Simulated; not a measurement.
# Optical response of MgIn₂O₄

MgIn₂O₄, cubic, space group Fd3̄m (No. 227); a = 9.060 Å. The run used r²SCAN, for independent particles, on a mesh of 4 × 4 × 4 k-points, with Gaussian lines of 0.17 eV full width.

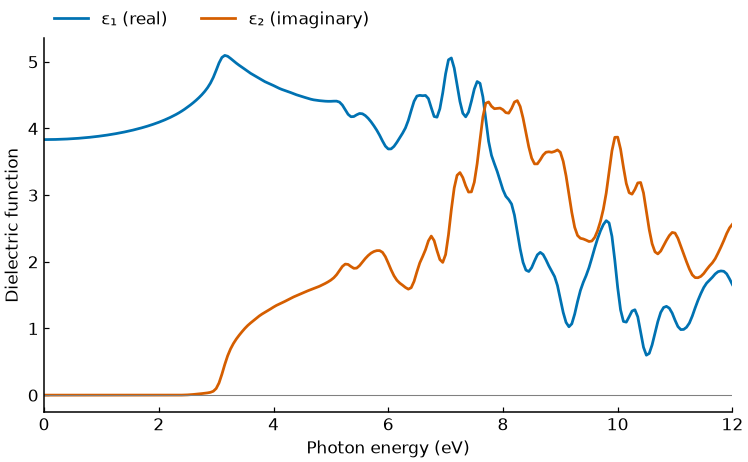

## Exercises

1. What refractive index does the plot give for light well below the gap?
2. At which photon energy is ε₂ largest?

## Answers

1. √3.83 = 1.96.
2. At 8.2 eV.

Small bumps, above all near the onset, can be left over from the k-mesh. Excitons are missing, so measured absorption is stronger near its onset. Local fields are left out too. Since r²SCAN tends to underestimate gaps, a measured spectrum probably starts at higher energy, and what the run absorbs below the true gap is an error of the functional. Spin–orbit coupling, sizeable for In, isn't included.

Values given without a source come from calculations.

The run (SCF and optical response, r2SCAN, MgIn2O4, 14 atoms, k-mesh 4×4×4, cutoff 500 eV, dense mesh 4×4×4) took 24 s on 8 threads of Intel Xeon 6975P-C (Granite Rapids), shared host.
